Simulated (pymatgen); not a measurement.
# CsPb₂Cl₅: X-ray and neutron lines compared

CsPb₂Cl₅ (space group I4/mcm, No. 140); a = 8.107 Å and c = 14.698 Å. Both patterns were computed from this one structure by kinematic theory, for Cu Kα radiation (1.5418 Å) and neutrons of 1.909 Å (nuclear scattering alone). The axis d doesn’t depend on the wavelength, so lines of the same planes stand at the same place.

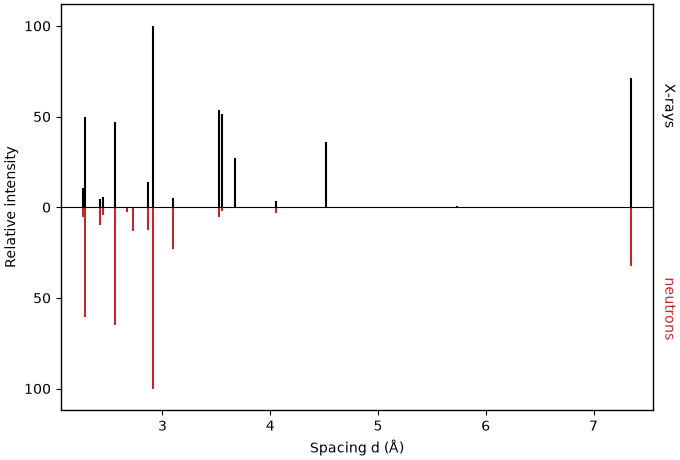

(213), at d = 2.914 Å, is the strongest line with both in the range shown. (202) goes from 52 % with X-rays to 2 % with neutrons. X-rays scatter from electrons, so Pb with 82 of them outweighs Cl with 17, and the atoms' scattering falls off towards small d. Neutrons scatter from nuclei, without such a fall-off, and with scattering lengths that have nothing to do with the number of electrons: 9.4 fm for Pb, 5.4 fm for Cs and 9.6 fm for Cl. The X-ray pattern was computed with the atoms at rest, the neutron pattern with B factors of 0.5 to 0.6 Å². Both patterns are scaled to their strongest line in the range shown; lines under about 0.5 % are missing.

Measured cost of the runs behind these results (pymatgen, CsPb2Cl5), all on 1 thread of Arm Neoverse N1, shared host:

| run | wall time |
| --- | --- |
| X-ray powder pattern | 1.9 s |
| neutron powder pattern | 1.9 s |
